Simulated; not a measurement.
**Run report: PtSe2, density-of-states calculation**

System: PtSe2 (3 atoms in the cell).
Method: DFT HSE06, scalar-relativistic, plane waves, PAW, no spin polarisation (unnamed code).

The structure derives from an entry of the Crystallography Open Database. Figures and captions count atoms from 1; the log counts them from 0 in places.

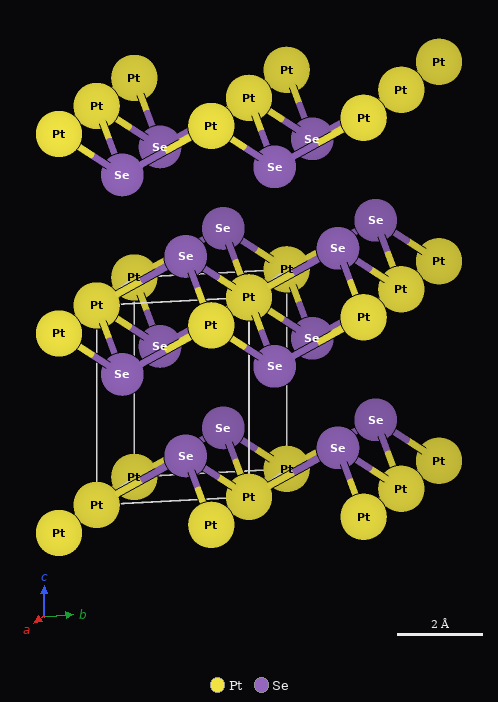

The input geometry (ball-and-stick view of the cell of the calculation, repeated 2 × 2 × 2, seen slightly off an axis).

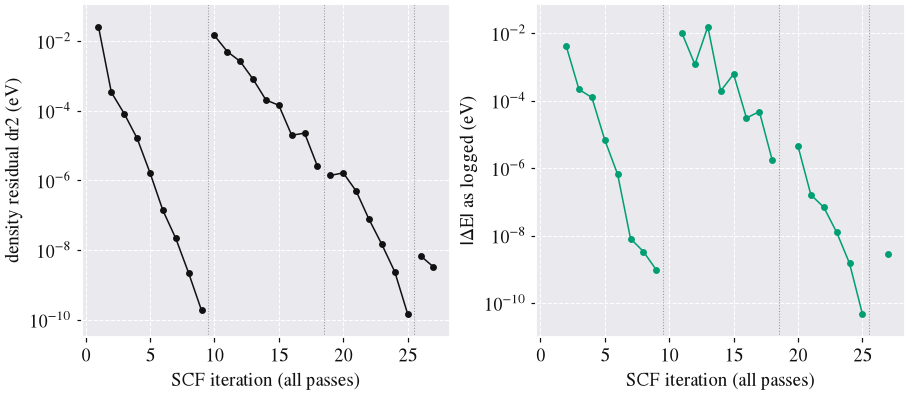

Convergence of the self-consistent field: density residual dr2 and size of the energy change against the SCF iteration. The run starts with a semilocal functional; after that each stretch between dotted lines is one SCF of the hybrid functional between two exact rebuilds of the exchange operator by the outer loop. Early passes are stopped at a loose threshold. The passes take 9, 9, 7 and 2 iterations.

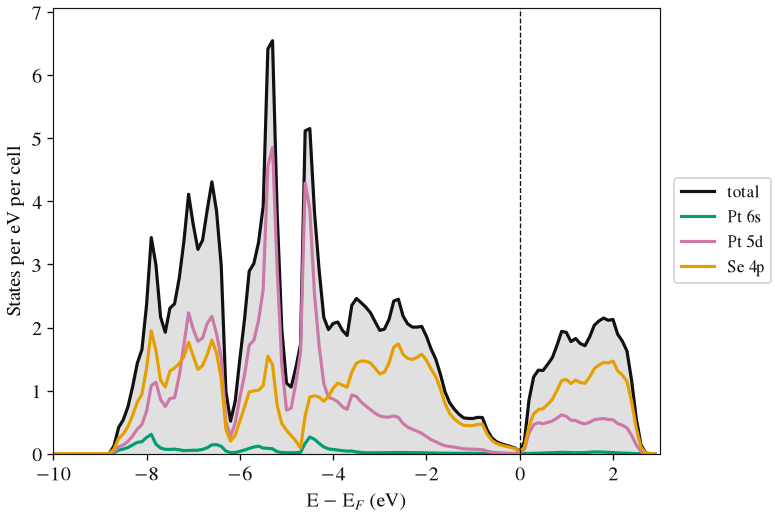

Density of states (projected on Löwdin-orthogonalised atomic shells), with energies from the Fermi level. There are states at the Fermi level: a metal at this level of theory.

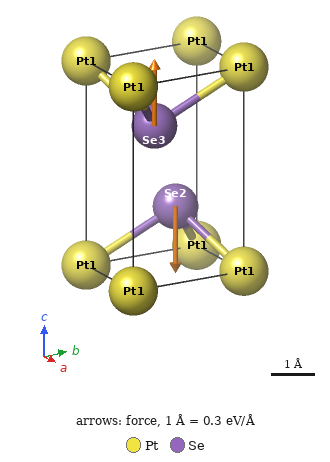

Forces on the atoms as orange arrows (ball-and-stick view of the cell of the calculation, seen slightly off an axis; atoms are numbered from 1 in the order of the input). The largest act on Se2, Se3 (0.48 eV/Å). The geometry is not a stationary point of this energy.

The input and output of the run follow.

Input
```yaml
crystal:
  lattice:
    - [3.7717024678, 0.0, 0.0]
    - [-1.8858512339, 3.2663901526, 0.0]
    - [0.0, 0.0, 4.8218263694]
  atoms:
    - { symbol: Pt, position: [0.0, 0.0, 0.0] }
    - { symbol: Se, position: [0.3333333333, 0.6666666667, 0.2655437386] }
    - { symbol: Se, position: [0.6666666667, 0.3333333333, 0.7344562614] }
basis:
  ecutwfc: 420
kpoints:
  mp_grid: { grid: [12, 12, 6] }
hamiltonian:
  xc: hse06
scf:
  occupations: { method: gaussian, width: 0.1 }
output:
  forces: true
  stress: true
  eigenvalues: true
  populations: true
  dos: { projected: true, de: 0.02 }
  bader: false
```

Command:
```bash
dft run input.yaml --threads 2 --pin off --max-ram 5120MiB --backend cpu --events-out ev --progress --plain --runs-dir out
```

Log
```
Warning: output.stress: scf.convergence.dr2_threshold = 1e-7 eV (the SCF's general default) is looser than the 3e-10 eV advised for a printed stress (1e-10 eV for each atom of the cell: 3). What an SCF threshold leaves in a stress goes as its square root, and in the free energy as the threshold itself, and one threshold admits the most on a small cell: of the crystals measured, under no hybrid functional and no lock of the moments, on runs that ended without the residual-converged pass, on stresses that held no estimate of that error, the worst erred by over 100 MPa in a component at 1e-7 eV an atom and by under 5 at 1e-10. Set scf.convergence.dr2_threshold to 3e-10 eV or tighter. The threshold is an SCF's pass mark: one that does not reach it within its budget of iterations ends unconverged, or closes short of it on a stop that the run arms, and scf.convergence.dr2_threshold's page says what that costs each kind of run
Warning: output.stress: scf.exx.energy_threshold = 1e-6 eV is looser than the 3e-8 eV advised for a stress under a hybrid functional (1e-8 eV for each atom of the cell: 3). Every SCF of the exchange loop can meet its threshold on dr2 while the loop round them stops early: no threshold on dr2 bounds what that leaves in the stress. Set scf.exx.energy_threshold to 3e-8 eV or tighter. The threshold is the loop's pass mark: a loop that does not reach it within its budget of cycles ends unconverged, and scf.exx.energy_threshold's page has the law
Engine: dft, aarch64-unknown-linux-gnu
Pseudopotentials: kind: paw
Pseudopotential: Pt, paw, valence charge 18, recommended cutoff 420 eV (normal), Pt.paw
Pseudopotential: Se, paw, valence charge 16, recommended cutoff 420 eV (normal), Se.paw
Functional definition: HSE06
  parameter a = 0.25
  parameter omega = 0.11/bohr
  exchange = pbe_x - a*pbe_x_sr(omega) + a*exact_x_sr(omega)
  correlation = pbe_c
Crystal: 3 atoms, lattice volume = 59.404 Å³
Basis set: ecut = 420 eV, 1169 PW (Γ), exchange–correlation on 54×54×72 points (8 copies of the dense FFT grid, shifted against one another)
Bands: 30, of which v1, the nominal top of the filled ones, is band 25 counted from 1 (24 counted from 0)
Symmetry: 12 space group operations
Space group: P-3m1 (ITA 164), of the structure as read, at distance tolerance 3.9e-5 Å
k-points: 100 of 864
Non-local potential: Pt, projectors of the file, l = 0: 3, l = 1: 2, l = 2: 2, l = 3: 1
Non-local potential: Se, projectors of the file, l = 0: 2, l = 1: 2, l = 2: 3, l = 3: 1
PAW form: soft (Blöchl's): semilocal exchange-correlation on the pseudo side does not see the compensation charge
PAW frozen core: Pt, regenerated for the run's functional, and the local potential with it (the file was generated under x = pbe(κ = 0.804, μ = 0.2195149727645171), c = pbe(β = 0.06672455060314922))
PAW frozen core: Se, regenerated for the run's functional, and the local potential with it (the file was generated under x = pbe(κ = 0.804, μ = 0.2195149727645171), c = pbe(β = 0.06672455060314922))
PAW one-centre angular grid: Pt, 590 points (default); XC on 64 Gauss nodes
PAW one-centre angular grid: Se, 590 points (default); XC on 64 Gauss nodes
Initial density: superposition of atomic densities (neutral atoms: chi_scale 0, normalization atom), corrected by the library's trained network
Initial wavefunctions: pseudopotential atomic-orbital guess
Functional: x = pbe(κ = 0.804, μ = 0.2195149727645171), c = pbe(β = 0.06672455060314922), warm-up for x = pbe(κ = 0.804, μ = 0.2195149727645171) + 0.25 (exact − pbe) at short range (hse, ω = 0.20786987370883472 Å⁻¹), c = pbe(β = 0.06672455060314922); HSE06 as pw.x's `hse` composes it (authors' and Libxc's form: `xc: wpbeh`)
SCF iter   1: F=—  HF=-23462.272700 eV  |F-HF|=—  |Δ(HF+E_count)|=         —  Δρ=5.96e-3  dr2=2.58e-2  ethr=1.77e-3  ⟨swp⟩=7.4  Hψ=11903  notcnv=0
preconditioner: auto → Kerker (q_TF=auto, 2.651 Å⁻¹)  [metal: Δε(μ)=0.047 eV  Ē_g=10.059 eV  σ=0.100 eV  W_gap=0.26  n_scr=22 (ndim 8)  ℏωp=22.6 eV  f_vac=0.022  D(μ)=0.78/eV (n_scr^D=2)]
iter 2 solved again at ethr=6.90e-7 eV; its pass at ethr=5.17e-5 eV (dr2=3.45e-4 eV) is discarded
SCF iter   2: F=—  HF=-23462.268458 eV  |F-HF|=—  |Δ(HF+E_count)|=   4.24e-3  Δρ=1.04e-3  dr2=3.36e-4  ethr=6.90e-7  ⟨swp⟩=4.0  Hψ=13872  notcnv=0  defer=1
SCF iter   3: F=—  HF=-23462.268672 eV  |F-HF|=—  |Δ(HF+E_count)|=   2.14e-4  Δρ=5.02e-4  dr2=8.21e-5  ethr=6.71e-7  ⟨swp⟩=3.0  Hψ=6510  notcnv=0
SCF iter   4: F=—  HF=-23462.268796 eV  |F-HF|=—  |Δ(HF+E_count)|=   1.24e-4  Δρ=1.65e-4  dr2=1.61e-5  ethr=1.64e-7  ⟨swp⟩=3.0  Hψ=6549  notcnv=0
SCF iter   5: F=—  HF=-23462.268803 eV  |F-HF|=—  |Δ(HF+E_count)|=   6.85e-6  Δρ=4.75e-5  dr2=1.65e-6  ethr=3.22e-8  ⟨swp⟩=3.5  Hψ=7638  notcnv=0
SCF iter   6: F=—  HF=-23462.268804 eV  |F-HF|=—  |Δ(HF+E_count)|=   6.54e-7  Δρ=1.16e-5  dr2=1.38e-7  ethr=3.31e-9  ⟨swp⟩=3.0  Hψ=6444  notcnv=0
SCF iter   7: F=—  HF=-23462.268804 eV  |F-HF|=—  |Δ(HF+E_count)|=   8.13e-9  Δρ=4.46e-6  dr2=2.17e-8  ethr=2.76e-10  ⟨swp⟩=3.4  Hψ=7503  notcnv=0
SCF iter   8: F=—  HF=-23462.268804 eV  |F-HF|=—  |Δ(HF+E_count)|=   3.35e-9  Δρ=1.25e-6  dr2=2.19e-9  ethr=4.34e-11  ⟨swp⟩=3.0  Hψ=6258  notcnv=0
SCF iter   9: F=-23462.268804 eV  HF=-23462.268804 eV  |F-HF|=8.73e-11  |Δ(HF+E_count)|=  9.60e-10  Δρ=4.82e-7  dr2=1.86e-10  ethr=4.37e-12  ⟨swp⟩=3.0  Hψ=6365  notcnv=0
SCF 1 converged in 9 iterations: F = -23462.268804 eV  dr2 = 1.86e-10
  greatest PAW one-centre occupation: 1.000 electrons in one spin orbital (limit 2), on the Pt atom at site 0 (counted from 0), in its partial waves of l = 0
Initial density: handed on by an earlier stage of this run
Initial wavefunctions: those handed on with the density
Functional: x = pbe(κ = 0.804, μ = 0.2195149727645171) + 0.25 (exact − pbe) at short range (hse, ω = 0.20786987370883472 Å⁻¹), c = pbe(β = 0.06672455060314922); HSE06 as pw.x's `hse` composes it (authors' and Libxc's form: `xc: wpbeh`)
Exchange kernel: α = 0.2500, screened, ω = 0.2079 Å⁻¹, Wigner–Seitz truncation, v(0) = 1046.9303 eV·Å³, q-mesh 12×12×6, nearest image of the exchange supercell L = 28.93 Å, pair-density grid 15×15×24, without the augmentation charges, whose exchange is taken in its separable form by FFT convolution over the k-point mesh (sized by the pseudopotential files, 24×24×36 at the most), smooth part of the exact exchange by density-matrix convolution
Frozen-core exchange: fock
iter 1 solved again at ethr=2.44e-5 eV; its pass at ethr=1.00e-1 eV (dr2=1.22e-2 eV) is discarded
SCF iter   1: F=—  HF=-23467.455763 eV  |F-HF|=—  |Δ(HF+E_count)|=         —  Δρ=7.22e-3  dr2=1.44e-2  ethr=2.44e-5  ⟨swp⟩=4.9  Hψ=15998  notcnv=0
preconditioner: auto → Kerker (q_TF=auto, 2.651 Å⁻¹)  [metal: Δε(μ)=0.058 eV  Ē_g=11.521 eV  σ=0.100 eV  W_gap=0.30  n_scr=22 (ndim 8)  ℏωp=22.6 eV  f_vac=0.021  D(μ)=0.73/eV (n_scr^D=2)]
SCF iter   2: F=—  HF=-23467.445901 eV  |F-HF|=—  |Δ(HF+E_count)|=   9.86e-3  Δρ=4.03e-3  dr2=4.96e-3  ethr=2.44e-5  ⟨swp⟩=3.0  Hψ=6743  notcnv=0
SCF iter   3: F=—  HF=-23467.444718 eV  |F-HF|=—  |Δ(HF+E_count)|=   1.18e-3  Δρ=1.43e-3  dr2=2.60e-3  ethr=7.30e-6  ⟨swp⟩=2.0  Hψ=5515  notcnv=0
SCF iter   4: F=—  HF=-23467.460289 eV  |F-HF|=—  |Δ(HF+E_count)|=   1.56e-2  Δρ=1.56e-3  dr2=8.02e-4  ethr=1.03e-6  ⟨swp⟩=4.0  Hψ=9858  notcnv=0
SCF iter   5: F=—  HF=-23467.460096 eV  |F-HF|=—  |Δ(HF+E_count)|=   1.93e-4  Δρ=3.98e-4  dr2=2.03e-4  ethr=1.03e-6  ⟨swp⟩=3.0  Hψ=6258  notcnv=0
SCF iter   6: F=—  HF=-23467.460705 eV  |F-HF|=—  |Δ(HF+E_count)|=   6.10e-4  Δρ=5.24e-4  dr2=1.43e-4  ethr=1.64e-7  ⟨swp⟩=3.5  Hψ=8522  notcnv=0
SCF iter   7: F=—  HF=-23467.460675 eV  |F-HF|=—  |Δ(HF+E_count)|=   3.05e-5  Δρ=9.35e-5  dr2=1.97e-5  ethr=1.64e-7  ⟨swp⟩=3.0  Hψ=5773  notcnv=0
SCF iter   8: F=—  HF=-23467.460722 eV  |F-HF|=—  |Δ(HF+E_count)|=   4.74e-5  Δρ=1.69e-4  dr2=2.27e-5  ethr=1.21e-8  ⟨swp⟩=4.1  Hψ=7737  notcnv=0
SCF iter   9: F=-23467.460719 eV  HF=-23467.460721 eV  |F-HF|=2.07e-6  |Δ(HF+E_count)|=   1.72e-6  Δρ=5.44e-5  dr2=2.53e-6  ethr=1.21e-8  ⟨swp⟩=3.2  Hψ=6534  notcnv=0  defer=1
SCF 2 stopped early in 9 iterations: F = -23467.460719 eV  dr2 = 2.53e-6
  Residual-converged pass: ⟨swp⟩=4.0  Hψ=8396  notcnv=0  max |occ|·‖R‖ = 6.6e-6 eV (tolerance 6.7e-6 eV)  dr2=2.50e-6  dr2_onsite=7.73e-8  max |Δocc| = 6.2e-10
hybrid outer 1: dexx = +2.017e-2 eV, tail = 2.42e-4 eV
Exchange kernel: α = 0.2500, screened, ω = 0.2079 Å⁻¹, Wigner–Seitz truncation, v(0) = 1046.9303 eV·Å³, q-mesh 12×12×6, nearest image of the exchange supercell L = 28.93 Å, pair-density grid 15×15×24, without the augmentation charges, whose exchange is taken in its separable form by FFT convolution over the k-point mesh (sized by the pseudopotential files, 24×24×36 at the most), smooth part of the exact exchange by density-matrix convolution
Frozen-core exchange: fock
SCF iter   1: F=—  HF=-23467.461239 eV  |F-HF|=—  |Δ(HF+E_count)|=         —  Δρ=8.53e-5  dr2=1.39e-6  ethr=2.42e-6  ⟨swp⟩=3.4  Hψ=6153  notcnv=0
preconditioner: auto → Kerker (q_TF=auto, 2.651 Å⁻¹)  [metal: Δε(μ)=0.076 eV  Ē_g=11.539 eV  σ=0.100 eV  W_gap=0.38  n_scr=22 (ndim 8)  ℏωp=22.6 eV  f_vac=0.022  D(μ)=0.52/eV (n_scr^D=0)]
SCF iter   2: F=—  HF=-23467.461244 eV  |F-HF|=—  |Δ(HF+E_count)|=   4.45e-6  Δρ=6.83e-5  dr2=1.64e-6  ethr=2.54e-9  ⟨swp⟩=4.0  Hψ=10667  notcnv=0
SCF iter   3: F=—  HF=-23467.461244 eV  |F-HF|=—  |Δ(HF+E_count)|=   1.61e-7  Δρ=3.94e-5  dr2=4.96e-7  ethr=2.54e-9  ⟨swp⟩=2.4  Hψ=5580  notcnv=0  defer=21
SCF iter   4: F=—  HF=-23467.461244 eV  |F-HF|=—  |Δ(HF+E_count)|=   6.91e-8  Δρ=1.06e-5  dr2=7.64e-8  ethr=9.82e-10  ⟨swp⟩=3.2  Hψ=6186  notcnv=0  defer=7
SCF iter   5: F=—  HF=-23467.461244 eV  |F-HF|=—  |Δ(HF+E_count)|=   1.25e-8  Δρ=3.83e-6  dr2=1.45e-8  ethr=1.47e-10  ⟨swp⟩=3.4  Hψ=6823  notcnv=0  defer=8
SCF iter   6: F=—  HF=-23467.461244 eV  |F-HF|=—  |Δ(HF+E_count)|=   1.50e-9  Δρ=1.57e-6  dr2=2.38e-9  ethr=2.77e-11  ⟨swp⟩=3.3  Hψ=6029  notcnv=0  defer=19
SCF iter   7: F=-23467.461244 eV  HF=-23467.461244 eV  |F-HF|=1.46e-11  |Δ(HF+E_count)|=  4.73e-11  Δρ=4.50e-7  dr2=1.47e-10  ethr=4.59e-12  ⟨swp⟩=4.1  Hψ=8525  notcnv=0  defer=5
SCF 3 converged in 7 iterations: F = -23467.461244 eV  dr2 = 1.47e-10
  Residual-converged pass: ⟨swp⟩=3.0  Hψ=6232  notcnv=0  max |occ|·‖R‖ = 2.7e-7 eV (tolerance 2.7e-7 eV)  dr2=1.47e-10  dr2_onsite=2.91e-11  max |Δocc| = 4.8e-13
hybrid outer 2: dexx = +1.453e-6 eV, tail = 8.03e-8 eV, Δε = 2.63e-3 eV (about 9.49e-5 eV left of the loop's levels), ΔF = 1.37e-2 eV/Å (tail 2.29e-3)
Exchange kernel: α = 0.2500, screened, ω = 0.2079 Å⁻¹, Wigner–Seitz truncation, v(0) = 1046.9303 eV·Å³, q-mesh 12×12×6, nearest image of the exchange supercell L = 28.93 Å, pair-density grid 15×15×24, without the augmentation charges, whose exchange is taken in its separable form by FFT convolution over the k-point mesh (sized by the pseudopotential files, 24×24×36 at the most), smooth part of the exact exchange by density-matrix convolution
Frozen-core exchange: fock
SCF iter   1: F=—  HF=-23467.461244 eV  |F-HF|=—  |Δ(HF+E_count)|=         —  Δρ=5.14e-6  dr2=6.87e-9  ethr=8.03e-10  ⟨swp⟩=6.1  Hψ=6881  notcnv=0
preconditioner: auto → Kerker (q_TF=auto, 2.651 Å⁻¹)  [metal: Δε(μ)=0.076 eV  Ē_g=11.539 eV  σ=0.100 eV  W_gap=0.38  n_scr=22 (ndim 8)  ℏωp=22.6 eV  f_vac=0.022  D(μ)=0.51/eV (n_scr^D=0)]
SCF iter   2: F=-23467.461244 eV  HF=-23467.461244 eV  |F-HF|=2.24e-9  |Δ(HF+E_count)|=   2.75e-9  Δρ=3.55e-6  dr2=3.29e-9  ethr=1.21e-11  ⟨swp⟩=4.0  Hψ=7665  notcnv=0  defer=10
SCF 4 converged in 2 iterations: F = -23467.461244 eV  dr2 = 3.29e-9
  Residual-converged pass: ⟨swp⟩=3.8  Hψ=7947  notcnv=0  max |occ|·‖R‖ = 2.7e-7 eV (tolerance 2.7e-7 eV)  dr2=3.30e-9  dr2_onsite=1.45e-10  max |Δocc| = 9.9e-13
hybrid outer 3: dexx = +4.557e-9 eV, tail = 6.93e-9 eV, Δε = 1.45e-4 eV (about 5.66e-5 eV left of the loop's levels), ΔF = 5.36e-4 eV/Å (tail 3.55e-4)
hybrid SCF converged: 3 outer / 18 inner (+9 warm-up), last move |dexx| = 4.56e-9 eV, tail = 6.93e-9 eV
Stability not checked: this state was not tested for a lower state beside it, because the functional holds exact exchange (a hybrid, or Hartree-Fock), whose exchange loop this test does not read (fock_operator; see scf.lower_state_search)
Free energy (F): -23467.461244 eV
Frozen-core exchange: fock
Harris-Foulkes:  -23467.461244 eV  (|F-HF|=2.24e-9)
Internal energy: -23467.458676 eV  (E = F + TS)
E sigma→0 (E₀):  -23467.459960 eV
Entropy (-TS):   -0.002568 eV (-0.856 meV/atom)
Fermi energy:    13.652748 eV
--- Per-component energies (eV) ---
  E_band       = -1079.154630
  E_kinetic    = 871.928485
  E_local      = -6467.816220  (includes V_loc(G=0)·N_el)
  E_nonlocal   = -989.889929
  E_hartree    = 2999.957901
  E_xc         = -375.896971
  E_vxc        = -396.986959  (∫ρ·V_xc dr)
  E_exx        = -200.197253  (= α·E_x^exact, valence–valence)
  E_paw        = -13173.236506  (= ΣΔE_a)
  E_vpaw       = 304.089509  (= ΣTr[D̂ρ^β])
  E_aug_tail   = -0.001009  (compensation charges beyond the density's cutoff)
  E_ewald      = -6128.137422
  E_core_change = -4.169753  (= ΣΔE_core)
  E_smearing   = -0.002568  (= −TS)
  E_closure    = 0.000000  (closes the sum)
  Σ components = -23467.461244   (vs F -23467.461244, Δ=3.64e-12)
--- Forces (eV/Å), atoms counted from 1 ---
  atom   1  Pt     0.00000000    -0.00000000     0.00000000
  atom   2  Se    -0.00000000    -0.00000000    -0.47536550
  atom   3  Se     0.00000000     0.00000000     0.47536550
  max |Σ_I F_I| component: 2.10e-30 eV/Å
--- Stress (GPa, compression-positive) ---
       -1.474564      -0.000000       0.000000
        0.000000      -1.474564      -0.000000
        0.000000      -0.000000       0.874910
  P = ⅓ Tr σ = -0.6914 GPa (-6.914 kbar)
--- Band table (eV; the first three rows and the last of 100) ---
  k-point 0: bands = ["-90.5879", "-43.5174", "-43.5174", "-43.4182", "-39.2378", "-39.2378", "-39.2348", "-39.2348", "-39.2207", "-39.2207", "-39.2143", "-39.2143", "-39.2094", "-39.2086", "-3.9142", "-0.4174", "5.2652", "6.2744", "6.2744", "8.5904", "8.5904", "10.1303", "12.1898", "12.1898", "14.2755", "14.7650", "14.7650", "17.2634", "18.3301", "21.4439"]
  k-point 1: bands = ["-90.5879", "-43.5174", "-43.5174", "-43.4183", "-39.2376", "-39.2376", "-39.2349", "-39.2349", "-39.2203", "-39.2203", "-39.2147", "-39.2147", "-39.2095", "-39.2085", "-3.7638", "-0.8053", "5.7547", "6.3030", "6.3030", "8.5716", "8.5716", "10.1423", "11.9643", "11.9643", "13.4809", "15.1247", "15.1247", "17.5584", "19.0749", "21.3105"]
  k-point 2: bands = ["-90.5879", "-43.5175", "-43.5175", "-43.4184", "-39.2372", "-39.2372", "-39.2351", "-39.2351", "-39.2192", "-39.2192", "-39.2159", "-39.2159", "-39.2097", "-39.2082", "-3.3335", "-1.6312", "6.3620", "6.3620", "6.7952", "8.5366", "8.5366", "10.1736", "11.5955", "11.5955", "12.0788", "15.8268", "15.8268", "18.3813", "20.2557", "20.9222"]
  k-point 99: bands = ["-90.5878", "-43.5201", "-43.5201", "-43.4165", "-39.2363", "-39.2363", "-39.2363", "-39.2357", "-39.2186", "-39.2175", "-39.2175", "-39.2174", "-39.2084", "-39.2084", "-1.5848", "-1.5848", "6.0655", "6.0655", "6.7485", "8.4313", "8.4833", "8.4833", "8.8562", "10.0711", "10.0711", "16.3031", "16.3031", "21.0234", "21.8014", "21.8444"]
--- Löwdin populations: 3 sites ---
  site symbol       q [e]
     0     Pt     17.4630
     1     Se     16.1591
     2     Se     16.1591
  spilling = 0.004377 (of n_electrons = 50.000000)
```

File populations.tsv
```
# site	symbol	l	j	q
# orbitals = lowdin
# n_electrons = 50.000000
# spilling = 0.004377
0	Pt	0_5S	-	1.984854
0	Pt	0_6S	-	0.756674
0	Pt	1_5P	-	5.998048
0	Pt	2_5D	-	8.723458
1	Se	0_4S	-	1.880725
1	Se	1_4P	-	4.278500
1	Se	2_3D	-	9.999835
2	Se	0_4S	-	1.880725
2	Se	1_4P	-	4.278500
2	Se	2_3D	-	9.999835
```

Key numbers

| quantity | value |
| --- | --- |
| outcome | converged |
| space group (tolerance 0.01 Å) | P-3m1 (164) |
| electrons treated | 50 |
| free energy | −23467.4612 eV |
| Fermi energy | 13.653 eV |
| gap on the k-point mesh | none (metallic) |
| pressure | −0.69 GPa |
| largest force (length of the vector) | 0.475 eV/Å |
| hardware | 2 threads of Arm Neoverse V2, 24 GiB of memory available, shared host |
| wall time | 3.9 min (CPU time 7.4 min) |
| peak memory | 4.6 GiB |

Notes

The program warns: the exchange loop's threshold is looser than advised for the stress; the SCF threshold is looser than advised for the printed stress. Spin–orbit coupling is left out, which matters for Pt.
